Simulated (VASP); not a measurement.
## Dielectric function of SnSe2

What does the band structure of SnSe2 give for its optical response? The cell is of the CdI2 type, one of the forms listed for this formula. The start is a cell from a database of measured crystal structures.

Method: PBE; plane waves and PAW (Sn_d, Se), in the first sound run; inputs show where later runs differ, in VASP 6.6.1.

## Step 1: Set-up

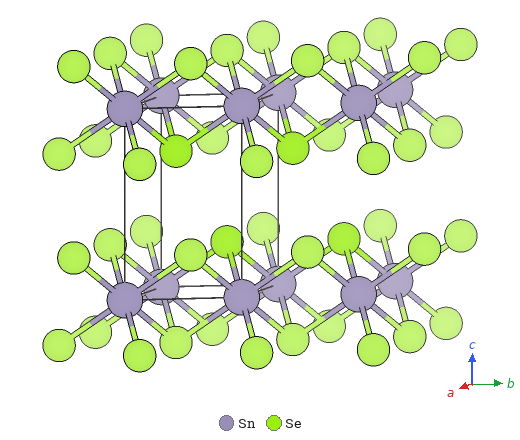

Start, viewed slightly off an axis; tin purple, selenium green. 1×2×1 cells are drawn. Some periodic images of atoms are drawn too.

As a file:

```
Sn Se
1.0
     3.81100    0.00000    0.00000
    -1.90550    3.30042    0.00000
     0.00000    0.00000    6.13600
Sn Se
1 2
Direct
  0.00000 0.00000 0.00000
  0.66667 0.33333 0.75100
  0.33333 0.66667 0.24900
```

## Step 2: Ground state

The ground state comes first.

INCAR

```
SYSTEM = SnSe2
PREC = Accurate
ENCUT = 400
EDIFF = 1E-07
NELM = 100
ISMEAR = 0
SIGMA = 0.05
LREAL = .FALSE.
ALGO = Normal
GGA = PE
NBANDS = 19
LORBIT = 11
LWAVE = .FALSE.
LCHARG = .FALSE.
KPAR = 4
```

POSCAR

```
SnSe2
1.0
    3.8110000000      0.0000000000      0.0000000000
   -1.9055000000      3.3004228138      0.0000000000
    0.0000000000      0.0000000000      6.1360000000
Sn Se
1 2
Direct
    0.0000000000      0.0000000000      0.0000000000
    0.6666666667      0.3333333333      0.7510000000
    0.3333333333      0.6666666667      0.2490000000
```

KPOINTS

```
Automatic mesh
0
Gamma
7 7 4
0 0 0
```

The projector-augmented-wave data sets are Sn_d and Se (PBE family, release 64).

Started as:

```bash
> mpirun -np 4 vasp_std
```

The program printed:

```text
[banner, memory and clock lines left out]
running    4 mpi-ranks, on    1 nodes
 distrk:  each k-point on    1 cores,    4 groups
 distr:  one band on    1 cores,    1 groups

 POSCAR found type information on POSCAR SnSe
 POSCAR found :  2 types and       3 ions
 LDA part: xc-table for (Slater+PW92), standard interpolation
 POSCAR, INCAR and KPOINTS ok, starting setup
 FFT: planning ... GRIDC
 FFT: planning ... GRID_SOFT
 FFT: planning ... GRID
 WAVECAR not read
 entering main loop
       N       E                     dE             d eps       ncg     rms          rms(c)
DAV:   1     0.184836856356E+03    0.18484E+03   -0.10669E+04  1073   0.129E+03
DAV:   2     0.810553992458E+01   -0.17673E+03   -0.17145E+03  1154   0.349E+02
DAV:   3    -0.114024892208E+02   -0.19508E+02   -0.19215E+02  1325   0.108E+02
DAV:   4    -0.120053135234E+02   -0.60282E+00   -0.60198E+00  1288   0.201E+01
DAV:   5    -0.120194085818E+02   -0.14095E-01   -0.14094E-01  1456   0.314E+00    0.524E+00
DAV:   6    -0.117615826895E+02    0.25783E+00   -0.51097E-01  1609   0.789E+00    0.338E+00
DAV:   7    -0.117404762411E+02    0.21106E-01   -0.17632E-01  1265   0.277E+00    0.100E+00
DAV:   8    -0.117401617518E+02    0.31449E-03   -0.13035E-02  1326   0.120E+00    0.290E-01
DAV:   9    -0.117406656840E+02   -0.50393E-03   -0.15447E-03  1190   0.295E-01    0.881E-02
DAV:  10    -0.117406756615E+02   -0.99775E-05   -0.11237E-04  1435   0.788E-02    0.347E-02
DAV:  11    -0.117407084267E+02   -0.32765E-04   -0.45168E-05  1139   0.389E-02    0.644E-03
DAV:  12    -0.117407093550E+02   -0.92833E-06   -0.23587E-06  1415   0.117E-02    0.590E-03
DAV:  13    -0.117407098932E+02   -0.53812E-06   -0.22898E-06  1139   0.845E-03    0.254E-03
DAV:  14    -0.117407099705E+02   -0.77326E-07   -0.55877E-08   981   0.148E-03
   1 F= -.11740710E+02 E0= -.11740710E+02  d E =-.199991E-16
```

The job ended after 4.4 s (4 MPI ranks of AMD EPYC 9R45, shared host; peak memory 0.64 GiB).

The logs omit lines about the potential files and the build; timing stands in the text.

From OUTCAR (step 2):

```text
ion  position               nearest neighbor table
   1  0.000  0.000  0.000-   2 2.68   3 2.68   3 2.68   2 2.68   2 2.68   3 2.68
   2  0.667  0.333  0.751-   1 2.68   1 2.68   1 2.68
   3  0.333  0.667  0.249-   1 2.68   1 2.68   1 2.68

  LATTYP: Found a hexagonal cell.
 ALAT       =     3.8110000000
 C/A-ratio  =     1.6100760955

 Subroutine GETGRP returns: Found 12 space group operations
 (whereof 12 operations were pure point group operations)

The static configuration has the point symmetry D_3d.

 Found     28 irreducible k-points:

   k-points           NKPTS =     28   k-points in BZ     NKDIM =     28   number of bands    NBANDS=     19

   dimension x,y,z NGX =    28 NGY =   28 NGZ =   40
   dimension x,y,z NGXF=    56 NGYF=   56 NGZF=   80

   ENCUT  =  400.0 eV  29.40 Ry    5.42 a.u.   6.21  6.21 10.01*2*pi/ulx,y,z

   NELECT =      26.0000    total number of electrons

 k-points in reciprocal lattice and weights: Automatic mesh
   0.00000000  0.00000000  0.00000000       0.005
   0.14285714  0.00000000  0.00000000       0.031
   0.28571429 -0.00000000  0.00000000       0.031
   0.42857143 -0.00000000  0.00000000       0.031
   0.14285714  0.14285714  0.00000000       0.031
   0.28571429  0.14285714  0.00000000       0.061
   0.42857143  0.14285714  0.00000000       0.031
   0.28571429  0.28571429  0.00000000       0.031
   0.00000000  0.00000000  0.25000000       0.010
[...]
0.42857143  0.14285714  0.50000000       0.031
   0.28571429  0.28571429  0.50000000       0.031

 average (electrostatic) potential at core
       1-102.6794       2 -53.3427       3 -53.3427

 E-fermi :   4.4470

 k-point     1 :       0.0000    0.0000    0.0000
  band No.  band energies     occupation
    ...
      9       3.4717      2.00000
     10       3.4717      2.00000
     11       3.7788      2.00000
     12       3.7788      2.00000
     13       4.1718      2.00000
     14       5.2609      0.00000
     15       7.1146      0.00000
     16       8.8089      0.00000
     17       8.8089      0.00000
     18      12.3026      0.00000
    ...

 k-point     2 :       0.1429    0.0000    0.0000
  band No.  band energies     occupation
    ...
      9       1.7935      2.00000
     10       2.7907      2.00000
     11       2.8572      2.00000
     12       4.0458      2.00000
     13       4.1637      2.00000
     14       6.4054      0.00000
     15       7.8353      0.00000
     16       8.7579      0.00000
     17       9.1926      0.00000
     18      11.6497      0.00000
    ...

 k-point     3 :       0.2857   -0.0000    0.0000
  band No.  band energies     occupation
    ...
      9       0.3173      2.00000
     10       1.5623      2.00000
     11       2.0048      2.00000
     12       3.8372      2.00000
     13       4.0068      2.00000
     14       5.9503      0.00000
     15       8.1812      0.00000
     16       9.6558      0.00000
     17      10.0669      0.00000
     18      10.7049      0.00000
    ...

  Total        2.4638654      2.4638654      3.1745321     -0.0000000      0.0000000      0.0000000
  in kB       51.1485919     51.1485919     65.9016702     -0.0000000      0.0000000      0.0000000
  external PRESSURE =      56.0662847 kB  Pullay stress =       0.0000000 kB

  energy-cutoff  :      400.00
  volume of cell :       77.18
      direct lattice vectors                 reciprocal lattice vectors
     3.811000000  0.000000000  0.000000000     0.262398321  0.151495741  0.000000000
    -1.905500000  3.300422814  0.000000000     0.000000000  0.302991482  0.000000000
     0.000000000  0.000000000  6.136000000     0.000000000  0.000000000  0.162972621

 POSITION                                       TOTAL-FORCE (eV/Angst)
 -----------------------------------------------------------------------------------
      0.00000      0.00000      0.00000        -0.000000      0.000000      0.000000
      1.90550      1.10014      4.60814        -0.000000      0.000000     -0.805522
     -0.00000      2.20028      1.52786         0.000000     -0.000000      0.805522
 -----------------------------------------------------------------------------------
    total drift:                                0.000000      0.000000     -0.000000

  FREE ENERGIE OF THE ION-ELECTRON SYSTEM (eV)
  ---------------------------------------------------
  free  energy   TOTEN  =       -11.7407099705 eV

  energy  without entropy=      -11.7407099705  energy(sigma->0) =      -11.74070997

 total charge
# of ion       s       p       d       tot
------------------------------------------
    1        1.052   1.062  10.117  12.231
    2        1.483   2.335   0.030   3.848
    3        1.483   2.335   0.030   3.848
--------------------------------------------------
tot          4.019   5.733  10.176  19.928

[... 3 further parts left out ...]
```

The gap is read on the k-mesh alone, so it is an upper bound where the band edges lie off the mesh.

This step gave:

```yaml
free_energy_toten: -11.74 eV
fermi_energy: 4.447 eV
pressure: 5.607 GPa
gap_on_the_k_mesh: 0.8021 eV
least_direct_gap_on_the_k_mesh: 1.089 eV
```

The cell has a gap of 0.802 eV on this mesh and a pressure of +5.6 GPa, which holds the misfit of the given cell and coordinates with this functional, and any error of cutoff, mesh and data sets. Spin-orbit coupling is left out, which can shift or reorder these edges. Forces of up to 0.81 eV/Å remain in these settings.

## Step 3: Spectrum

LOPTICS sums the direct transitions; the mesh is finer and NBANDS larger than for the ground state.

INCAR: that of step 2 with these lines changed.

```diff
@@ -10,4 +10,3 @@
 GGA = PE
-NBANDS = 19
-LORBIT = 11
+NBANDS = 48
 LWAVE = .FALSE.
@@ -15 +14,4 @@
 KPAR = 4
+LOPTICS = .TRUE.
+NEDOS = 2000
+CSHIFT = 0.2
```

POSCAR is that of step 2.

KPOINTS

```
Automatic mesh
0
Gamma
10 10 5
0 0 0
```

Started as:

```bash
> mpirun -np 4 vasp_std
```

The program printed:

```text
[... set-up lines as in an earlier step ...]
 entering main loop
       N       E                     dE             d eps       ncg     rms          rms(c)
DAV:   1     0.215943161522E+03    0.21594E+03   -0.77949E+03  6920   0.520E+02
DAV:   2     0.184791303780E+02   -0.19746E+03   -0.17777E+03  6032   0.239E+02
DAV:   3    -0.109919392609E+02   -0.29471E+02   -0.28953E+02  6584   0.576E+01
DAV:   4    -0.120076658011E+02   -0.10157E+01   -0.10148E+01  6736   0.112E+01
DAV:   5    -0.120221753958E+02   -0.14510E-01   -0.14508E-01  7208   0.136E+00    0.525E+00
DAV:   6    -0.117663860141E+02    0.25579E+00   -0.23271E-01  8224   0.308E+00    0.326E+00
DAV:   7    -0.117439096195E+02    0.22476E-01   -0.92965E-02  7792   0.106E+00    0.108E+00
DAV:   8    -0.117442875363E+02   -0.37792E-03   -0.10170E-02  7624   0.473E-01    0.227E-01
DAV:   9    -0.117445804689E+02   -0.29293E-03   -0.76126E-04  6568   0.102E-01    0.665E-02
DAV:  10    -0.117446236705E+02   -0.43202E-04   -0.85372E-05  6872   0.293E-02    0.321E-02
DAV:  11    -0.117446521122E+02   -0.28442E-04   -0.17749E-05  6480   0.128E-02    0.770E-03
DAV:  12    -0.117446551122E+02   -0.30000E-05   -0.16377E-06  6936   0.445E-03    0.406E-03
DAV:  13    -0.117446554759E+02   -0.36368E-06   -0.70588E-07  6448   0.321E-03    0.212E-03
DAV:  14    -0.117446555526E+02   -0.76683E-07   -0.33212E-08  6280   0.806E-04
   1 F= -.11744656E+02 E0= -.11744656E+02  d E =-.227648E-12
 optical routines
 imaginary and real dielectric function
 recalculating local potential from charge density
 direction            1
 direction            2
 direction            3
```

Run time: 18 s. Hardware: 4 MPI ranks; peak memory 1.2 GiB; 65 s of CPU time.

Parts of OUTCAR (step 3):

```text
The static configuration has the point symmetry D_3d.

 Found     58 irreducible k-points:

   k-points           NKPTS =     58   k-points in BZ     NKDIM =     58   number of bands    NBANDS=     48

   NELECT =      26.0000    total number of electrons

 E-fermi :   4.4334

 k-point     1 :       0.0000    0.0000    0.0000
  band No.  band energies     occupation
    ...
      9       3.4704      2.00000
     10       3.4704      2.00000
     11       3.7773      2.00000
     12       3.7773      2.00000
     13       4.1706      2.00000
     14       5.2601      0.00000
     15       7.1140      0.00000
     16       8.8084      0.00000
     17       8.8084      0.00000
     18      12.3021      0.00000
    ...

 k-point     2 :       0.1000   -0.0000    0.0000
  band No.  band energies     occupation
    ...
      9       2.4036      2.00000
     10       3.0456      2.00000
     11       3.2744      2.00000
     12       3.9881      2.00000
     13       4.1888      2.00000
     14       6.0558      0.00000
     15       7.6836      0.00000
     16       8.5577      0.00000
     17       9.0146      0.00000
     18      12.1319      0.00000
    ...

  Total        2.4486329      2.4486329      3.1846905      0.0000000      0.0000000      0.0000000
  in kB       50.8323730     50.8323730     66.1125538      0.0000000      0.0000000      0.0000000
  external PRESSURE =      55.9257666 kB  Pullay stress =       0.0000000 kB

 POSITION                                       TOTAL-FORCE (eV/Angst)
 -----------------------------------------------------------------------------------
      0.00000      0.00000      0.00000        -0.000000      0.000000      0.000000
      1.90550      1.10014      4.60814         0.000000     -0.000000     -0.809268
     -0.00000      2.20028      1.52786         0.000000      0.000000      0.809268
 -----------------------------------------------------------------------------------
    total drift:                                0.000000      0.000000     -0.000000

  FREE ENERGIE OF THE ION-ELECTRON SYSTEM (eV)
  ---------------------------------------------------
  free  energy   TOTEN  =       -11.7446555526 eV

  energy  without entropy=      -11.7446555526  energy(sigma->0) =      -11.74465555

 plasma frequency squared (from intraband transitions) (eV^2)
  --------------------------------------------------------------------------------------
       0.000       0.000       0.000
       0.000       0.000       0.000
       0.000       0.000       0.000

[... 6 parts as in an earlier step ...]

[... 6 further parts left out ...]
```

These are independent-particle spectra without excitons or local fields, and fine structure depends on the mesh and on CSHIFT.

Numbers from this step:

```
Fermi energy                   : 4.433 eV
pressure                       : 5.593 GPa
gap on the k-mesh              : 0.7751 eV
least direct gap on the k-mesh : 1.090 eV
```

The imaginary dielectric function has structure finer than the step of the table below, so its rows give means over 2 eV, whole bins alone (the curve runs from 0 to 25.0 eV). Peaks (eV: height): xx 4.4: 15.3; zz 1.9: 9.01, 5.1: 15.1, 5.8: 14.5.

Absorption under the direct gap is the tail of the CSHIFT broadening, and fine structure depends on the mesh. Imaginary dielectric function against photon energy; means over each step:

```tsv
photon energy (eV)	xx	zz
2	4.72	5.60
4	13.9	7.03
6	8.64	11.0
8	3.82	4.54
10	2.35	2.80
12	1.19	1.24
14	0.779	0.650
16	0.409	0.404
18	0.281	0.292
20	0.195	0.196
22	0.143	0.148
```

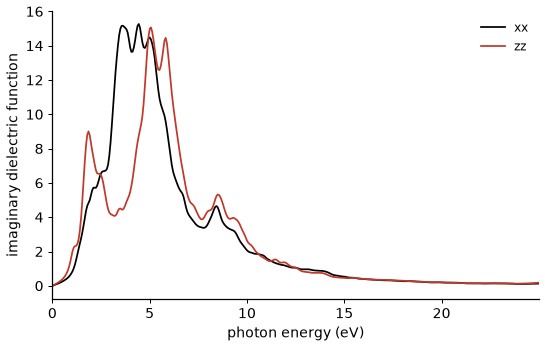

Imaginary dielectric function against photon energy.

Table of real dielectric function by photon energy:

```tsv
photon energy (eV)	xx	zz
0	11.8	11.2
1	13.1	12.7
2	13.6	8.56
3	15.0	6.98
4	5.88	9.92
5	0.368	7.09
6	-4.58	-2.70
7	-2.96	-3.12
8	-0.853	-0.812
9	-2.02	-2.15
10	-1.98	-2.59
11	-1.54	-1.75
12	-1.09	-1.35
13	-0.750	-0.972
14	-0.676	-0.739
15	-0.471	-0.414
16	-0.256	-0.225
17	-0.0810	-0.0563
18	0.0489	0.0386
19	0.138	0.152
20	0.249	0.243
21	0.313	0.331
22	0.407	0.427
23	0.479	0.492
24	0.544	0.563
```

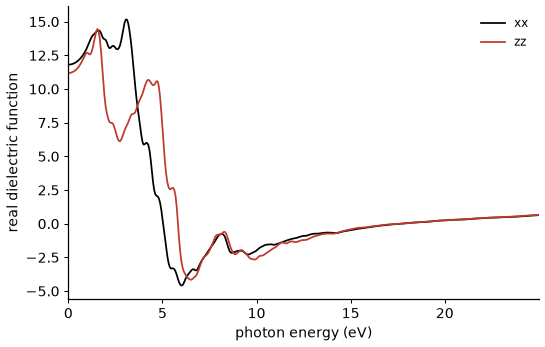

Real dielectric function against photon energy.

(Continued in part 2 of 3.)

[Lines on the potential files, build, host, timing and source positions are cut from VASP's logs without a mark.]

[Logs are printed without paths, hosts, clocks, repeated set-up lines and the standing remarks that a program may print on its own settings, such as how far it seeks lower states.]

[Hosts, paths, dates, database ids (printed as entryN), source tags and the programs' standing remarks are cut or masked in the printed files.]
